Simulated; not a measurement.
**CH₆AlNSi: single points with varied inputs**

How do the results and run time of CH₆AlNSi respond when the settings are drawn wide?

Computed with an electronic-structure code, Gaussian basis. Level: the settings change from run to run.

**1. The geometry**

The structure was relaxed beforehand with PBE0-D4 in a triple-zeta def2 set.

10 atoms, charge 0, spin multiplicity 1.

Atoms are counted from 1 here; the program's logs count them from 0.

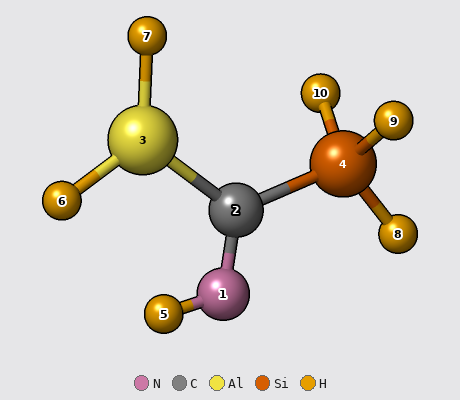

The structure; nitrogen pink, carbon grey, aluminium yellow, silicon orange, hydrogen amber; atoms are numbered from 1 in the order of the file.

**2. PBE0-DH/6-31++G****

Input file in.yaml:

```yaml
crystal:
  periodic: [false, false, false]
  atoms:
    - {symbol: N, position_ang: [-1.540107, 0.254188, -0.750317]}
    - {symbol: C, position_ang: [-0.389568, 0.091452, -0.201570]}
    - {symbol: Al, position_ang: [0.835477, 1.657453, -0.132517]}
    - {symbol: Si, position_ang: [-0.008850, -1.633000, 0.474955]}
    - {symbol: H, position_ang: [-1.670135, 1.215462, -1.091491]}
    - {symbol: H, position_ang: [0.184359, 2.946499, -0.797007]}
    - {symbol: H, position_ang: [2.288636, 1.644010, 0.503394]}
    - {symbol: H, position_ang: [-1.134117, -2.575637, 0.258157]}
    - {symbol: H, position_ang: [0.292409, -1.512782, 1.929311]}
    - {symbol: H, position_ang: [1.225098, -2.138644, -0.189915]}
basis:
  gaussian: {orbitals: "6-31++G**"}
hamiltonian: {xc: {name: PBE0-DH}}
output: {forces: true}
```

Started as:

```console
dft run in.yaml --threads 2 --pin off --events-out ev --progress --plain --max-ram 4352MiB
```

Log:

```text
Functional definition: PBE0-DH
  name "PBE0-DH"
  cite "Brémond & Adamo, J. Chem. Phys. 135, 024106 (2011) doi:10.1063/1.3604569"
  cite "Perdew, Burke & Ernzerhof, Phys. Rev. Lett. 77, 3865 (1996) doi:10.1103/PhysRevLett.77.3865"
  parameter a = 1/2
  parameter c = 1/8
  exchange = (1 - a)*pbe_x + a*exact_x
  correlation = (1 - c)*pbe_c + c*(mp2_os + mp2_ss)
1056 factors; integrals over basis functions are off by at most 1.6e-3 eV
mean field evaluation 1: about -17079.1737 eV, gradient 4.2e1 eV
mean field evaluation 2: about -17079.4971 eV, gradient 4.2e1 eV
mean field evaluation 4: about -17083.6817 eV, gradient 6.5e0 eV
mean field evaluation 8: about -17083.7982 eV, gradient 3.2e-1 eV
mean field evaluation 16: about -17083.7987 eV, gradient 1.8e-5 eV
mean field -17083.79865461 eV, -627.8180207422 hartree, gradient 1.4e-6 eV, S^2 0.000000; 0 other end points of the search recorded, 0 dependent functions left out
12 core orbitals not correlated: weight in the atoms' cores, before any rotation towards them, 1.000 or more for the frozen orbitals, at most 0.000 for the correlated occupied ones
reference -17083.79870327 eV, -627.8180225307 hartree; 11, 11 occupied and 97, 97 virtual orbitals, 1056 factors
second order -15.82386418 eV of doubles, -0.00000000 eV of singles
the calculation of the forces begins
Total energy: -17085.77668630 eV, -627.8907120660 hartree
Atom 0 at    -1.540107     0.254188    -0.750317 Å, force    -0.349216     0.107052    -0.184193 eV/Å
Atom 1 at    -0.389568     0.091452    -0.201570 Å, force     0.253171     0.020746     0.103153 eV/Å
Atom 2 at     0.835477     1.657453    -0.132517 Å, force     0.092805     0.066472     0.021572 eV/Å
Atom 3 at    -0.008850    -1.633000     0.474955 Å, force     0.034165    -0.110060     0.048351 eV/Å
Atom 4 at    -1.670135     1.215462    -1.091491 Å, force     0.020192    -0.144567     0.051977 eV/Å
Atom 5 at     0.184359     2.946499    -0.797007 Å, force     0.014625    -0.023947     0.013131 eV/Å
Atom 6 at     2.288636     1.644010     0.503394 Å, force    -0.036038    -0.003253    -0.014851 eV/Å
Atom 7 at    -1.134117    -2.575637     0.258157 Å, force     0.069869     0.072338     0.009463 eV/Å
Atom 8 at     0.292409    -1.512782     1.929311 Å, force    -0.022439    -0.010720    -0.085821 eV/Å
Atom 9 at     1.225098    -2.138644    -0.189915 Å, force    -0.077133     0.025939     0.037218 eV/Å
Dipole moment:     0.275921     0.261519     0.042345 e Å
```

Wall time 7 s (2 threads of Arm Neoverse V2, shared host); peak memory 0.43 GiB.

Largest force 0.409 eV/Å, dipole 1.84 D.

**3. PBE/STO-3G**

Set apart from the defaults: multiplicity 3, atoms shaken by 0.15 Å, density fitting with def2-universal-jkfit, a point charge of -1.00 e beside it, D3(BJ) with three-body dispersion.

Input file in.yaml:

```yaml
crystal:
  periodic: [false, false, false]
  atoms:
    - {symbol: N, position_ang: [-1.616766, 0.190942, -0.918908]}
    - {symbol: C, position_ang: [-0.452660, 0.329676, -0.237255]}
    - {symbol: Al, position_ang: [0.603665, 1.527650, -0.211880]}
    - {symbol: Si, position_ang: [-0.224111, -1.554313, 0.381537]}
    - {symbol: H, position_ang: [-1.756150, 1.129431, -1.015851]}
    - {symbol: H, position_ang: [0.317451, 2.801709, -0.647269]}
    - {symbol: H, position_ang: [2.176652, 1.622526, 0.384326]}
    - {symbol: H, position_ang: [-1.472519, -2.662430, 0.281591]}
    - {symbol: H, position_ang: [0.306793, -1.483868, 1.885961]}
    - {symbol: H, position_ang: [1.252781, -2.352231, -0.180912]}
basis:
  gaussian: {orbitals: STO-3G, fitting: {mean_field: def2-universal-jkfit}, point_charges: [{charge: -1.00, position_ang: [7.042, -0.454, -0.016]}]}
magnetization: {spin_polarized: true, initial_magnetization: 2}
hamiltonian: {xc: {name: PBE}, dispersion: d3bjatm}
output: {forces: true}
```

The command is unchanged.

Log:

```text
Functional definition: PBE
  name "PBE"
  cite "Perdew, Burke & Ernzerhof, Phys. Rev. Lett. 77, 3865 (1996) doi:10.1103/PhysRevLett.77.3865"
  parent pbe
  parameter kappa = 0.804
  parameter beta = 0.06672455060314922
  exchange = pbe_x(kappa = kappa, mu = beta*pi^2/3)
  correlation = pbe_c(beta = beta)
516 factors; integrals over basis functions are off by at most 7.5e-3 eV
mean field evaluation 1: about -16870.0837 eV, gradient 2.6e1 eV
mean field evaluation 2: about -16844.6787 eV, gradient 6.5e1 eV
mean field evaluation 4: about -16873.6111 eV, gradient 1.3e1 eV
mean field evaluation 8: about -16875.2574 eV, gradient 5.4e-1 eV
mean field evaluation 16: about -16875.2623 eV, gradient 2.3e-4 eV
mean field -16875.26227000 eV, -620.1544499589 hartree, gradient 2.3e-5 eV, S^2 2.001142; 2 other end points of the search recorded, 0 dependent functions left out
the calculation of the forces begins
reference -16875.26229276 eV, -620.1544507955 hartree; 24, 22 occupied and 10, 12 virtual orbitals, 516 factors
Total energy: -16875.48090571 eV, -620.1624846731 hartree
Atom 0 at    -1.616766     0.190942    -0.918908 Å, force     1.403378    -4.085738     0.136876 eV/Å
Atom 1 at    -0.452660     0.329676    -0.237255 Å, force    -4.972719   -11.770569     0.928623 eV/Å
Atom 2 at     0.603665     1.527650    -0.211880 Å, force    11.064427     5.111227     2.229754 eV/Å
Atom 3 at    -0.224111    -1.554313     0.381537 Å, force     3.162337    -2.806424     1.921715 eV/Å
Atom 4 at    -1.756150     1.129431    -1.015851 Å, force    -4.000556     6.800787    -1.753929 eV/Å
Atom 5 at     0.317451     2.801709    -0.647269 Å, force    -1.668615     3.280292    -1.462908 eV/Å
Atom 6 at     2.176652     1.622526     0.384326 Å, force    -2.470046    -0.838122    -0.567256 eV/Å
Atom 7 at    -1.472519    -2.662430     0.281591 Å, force     2.247277     2.507685     0.048426 eV/Å
Atom 8 at     0.306793    -1.483868     1.885961 Å, force    -1.384739    -0.035568    -2.011388 eV/Å
Atom 9 at     1.252781    -2.352231    -0.180912 Å, force    -3.389852     1.847336     0.538535 eV/Å
Dipole moment:    -0.086788    -0.018238     0.002179 e Å
```

Run time: 1.2 s. Hardware: 2 threads of Arm Neoverse V2, shared host; peak memory 0.43 GiB.

Largest force 12.812 eV/Å, dipole 0.43 D, ⟨S²⟩ 2.001.

**4. rPW86-PBE/ANO-RCC-VTZP**

Options: the search for lower states set to light.

Input file in.yaml:

```yaml
crystal:
  periodic: [false, false, false]
  atoms:
    - {symbol: N, position_ang: [-1.540107, 0.254188, -0.750317]}
    - {symbol: C, position_ang: [-0.389568, 0.091452, -0.201570]}
    - {symbol: Al, position_ang: [0.835477, 1.657453, -0.132517]}
    - {symbol: Si, position_ang: [-0.008850, -1.633000, 0.474955]}
    - {symbol: H, position_ang: [-1.670135, 1.215462, -1.091491]}
    - {symbol: H, position_ang: [0.184359, 2.946499, -0.797007]}
    - {symbol: H, position_ang: [2.288636, 1.644010, 0.503394]}
    - {symbol: H, position_ang: [-1.134117, -2.575637, 0.258157]}
    - {symbol: H, position_ang: [0.292409, -1.512782, 1.929311]}
    - {symbol: H, position_ang: [1.225098, -2.138644, -0.189915]}
basis:
  gaussian: {orbitals: ANO-RCC-VTZP}
hamiltonian: {xc: {name: rPW86-PBE}}
scf: {lower_state_search: light}
output: {forces: true}
```

Same command.

Log:

```text
Functional definition: rPW86-PBE
  name "rPW86-PBE"
  cite "Murray, Lee & Langreth, J. Chem. Theory Comput. 5, 2754 (2009) doi:10.1021/ct900365q"
  cite "Perdew, Burke & Ernzerhof, Phys. Rev. Lett. 77, 3865 (1996) doi:10.1103/PhysRevLett.77.3865"
  parent pbe
  exchange = rpw86_x
  correlation = pbe_c
1498 factors; their error is unknown
mean field evaluation 1: about -17141.4446 eV, gradient 6.3e1 eV
mean field evaluation 2: about -17066.3137 eV, gradient 1.5e2 eV
mean field evaluation 4: about -17149.4977 eV, gradient 2.6e1 eV
mean field evaluation 8: about -17151.0119 eV, gradient 2.5e-1 eV
mean field evaluation 16: about -17150.9740 eV, gradient 1.5e-4 eV
mean field -17150.97396363 eV, -630.2866678159 hartree, gradient 1.9e-5 eV, S^2 0.000000; 0 other end points of the search recorded, 0 dependent functions left out
the calculation of the forces begins
reference -17150.97413037 eV, -630.2866739435 hartree; 23, 23 occupied and 189, 189 virtual orbitals, 1498 factors
Total energy: -17150.97413037 eV, -630.2866739435 hartree
Relativity: scalar
Atom 0 at    -1.540107     0.254188    -0.750317 Å, force    -0.627100    -0.091734    -0.246255 eV/Å
Atom 1 at    -0.389568     0.091452    -0.201570 Å, force     0.447647    -0.044493     0.207435 eV/Å
Atom 2 at     0.835477     1.657453    -0.132517 Å, force     0.156369     0.135613     0.028699 eV/Å
Atom 3 at    -0.008850    -1.633000     0.474955 Å, force     0.054097    -0.182831     0.077922 eV/Å
Atom 4 at    -1.670135     1.215462    -1.091491 Å, force    -0.094200     0.239211    -0.111459 eV/Å
Atom 5 at     0.184359     2.946499    -0.797007 Å, force    -0.011323     0.024161    -0.012385 eV/Å
Atom 6 at     2.288636     1.644010     0.503394 Å, force     0.043991     0.019826     0.013115 eV/Å
Atom 7 at    -1.134117    -2.575637     0.258157 Å, force    -0.058607    -0.061791    -0.007362 eV/Å
Atom 8 at     0.292409    -1.512782     1.929311 Å, force     0.021784    -0.003639     0.077432 eV/Å
Atom 9 at     1.225098    -2.138644    -0.189915 Å, force     0.067340    -0.034324    -0.027142 eV/Å
Dipole moment:     0.211518     0.207330     0.030401 e Å
```

It took 16 s on 2 threads of Arm Neoverse V2, shared host; peak memory 0.43 GiB.

Largest force 0.680 eV/Å, dipole 1.43 D.

**5. B3LYP5/6-31G**

Set apart from the defaults: density fitting with def2-universal-jkfit, high accuracy, the search for lower states set to light.

in.yaml, as its differences from that of step 4:

```diff
@@ -14,5 +14,5 @@
 basis:
-  gaussian: {orbitals: ANO-RCC-VTZP}
-hamiltonian: {xc: {name: rPW86-PBE}}
+  gaussian: {orbitals: 6-31G, fitting: {mean_field: def2-universal-jkfit}}
+hamiltonian: {xc: {name: B3LYP5}}
+accuracy: high
 scf: {lower_state_search: light}
-output: {forces: true}
```

The command is unchanged.

Log:

```text
Functional definition: B3LYP5
  name "B3LYP5"
  cite "Stephens, Devlin, Chabalowski & Frisch, J. Phys. Chem. 98, 11623 (1994) doi:10.1021/j100096a001"
  cite "Becke, Phys. Rev. A 38, 3098 (1988) doi:10.1103/PhysRevA.38.3098"
  cite "Lee, Yang & Parr, Phys. Rev. B 37, 785 (1988) doi:10.1103/PhysRevB.37.785"
  cite "Vosko, Wilk & Nusair, Can. J. Phys. 58, 1200 (1980) doi:10.1139/p80-159"
  parameter a0 = 0.2
  parameter ax = 0.72
  parameter ac = 0.81
  exchange = (1 - a0 - ax)*slater_x + ax*b88_x + a0*exact_x
  correlation = (1 - ac)*vwn5_c + ac*lyp_c
516 factors; integrals over basis functions are off by at most 9.2e-2 eV
mean field evaluation 1: about -17086.2953 eV, gradient 4.3e1 eV
mean field evaluation 2: about -17042.3231 eV, gradient 1.1e2 eV
mean field evaluation 4: about -17090.4844 eV, gradient 1.1e1 eV
mean field evaluation 8: about -17090.8806 eV, gradient 8.7e-2 eV
mean field evaluation 16: about -17090.8806 eV, gradient 3.6e-7 eV
mean field -17090.88059913 eV, -628.0782774032 hartree, gradient 4.8e-8 eV, S^2 0.000000; 0 other end points of the search recorded, 0 dependent functions left out
reference -17090.88064574 eV, -628.0782791161 hartree; 23, 23 occupied and 33, 33 virtual orbitals, 516 factors
Total energy: -17090.88064574 eV, -628.0782791161 hartree
```

It took 1.8 s on 2 threads of Arm Neoverse V2, shared host; peak memory 0.43 GiB.

**6. PBE0/pcseg-2**

This run has D3(BJ) with three-body dispersion, the search for lower states set to off.

in.yaml, as its differences from that of step 5:

```diff
@@ -14,5 +14,4 @@
 basis:
-  gaussian: {orbitals: 6-31G, fitting: {mean_field: def2-universal-jkfit}}
-hamiltonian: {xc: {name: B3LYP5}}
-accuracy: high
-scf: {lower_state_search: light}
+  gaussian: {orbitals: pcseg-2}
+hamiltonian: {xc: {name: PBE0}, dispersion: d3bjatm}
+scf: {lower_state_search: off}
```

Same command.

Log:

```text
Functional definition: PBE0
  name "PBE0"
  cite "Adamo & Barone, J. Chem. Phys. 110, 6158 (1999) doi:10.1063/1.478522"
  cite "Perdew, Burke & Ernzerhof, Phys. Rev. Lett. 77, 3865 (1996) doi:10.1103/PhysRevLett.77.3865"
  parent pbe
  parameter a = 0.25
  parameter kappa = 0.804
  parameter beta = 0.06672455060314922
  exchange = (1 - a)*pbe_x(kappa = kappa, mu = beta*pi^2/3) + a*exact_x
  correlation = pbe_c(beta = beta)
these checks for a lower state are left out or cut short: stability, starts, cluster_reference, orbital_swaps, neighbouring_geometries, increment
1193 factors; their error is unknown
mean field evaluation 1: about -17083.7114 eV, gradient 5.0e1 eV
mean field evaluation 2: about -17070.7730 eV, gradient 8.4e1 eV
mean field evaluation 4: about -17089.2773 eV, gradient 1.1e1 eV
mean field evaluation 8: about -17089.5289 eV, gradient 3.9e-2 eV
mean field evaluation 16: about -17089.5840 eV, gradient 1.0e-5 eV
mean field -17089.58399014 eV, -628.0306279015 hartree, gradient 4.3e-6 eV, S^2 0.000000; 0 other end points of the search recorded, 0 dependent functions left out
reference -17089.58403737 eV, -628.0306296372 hartree; 23, 23 occupied and 189, 189 virtual orbitals, 1193 factors
Total energy: -17089.77460825 eV, -628.0376329879 hartree
Checks for a lower state left out: stability, starts, cluster_reference, orbital_swaps, neighbouring_geometries, increment
```

It took 1.8 s on 2 threads of Arm Neoverse V2, shared host; peak memory 0.43 GiB.

[end of part 1 of 2]
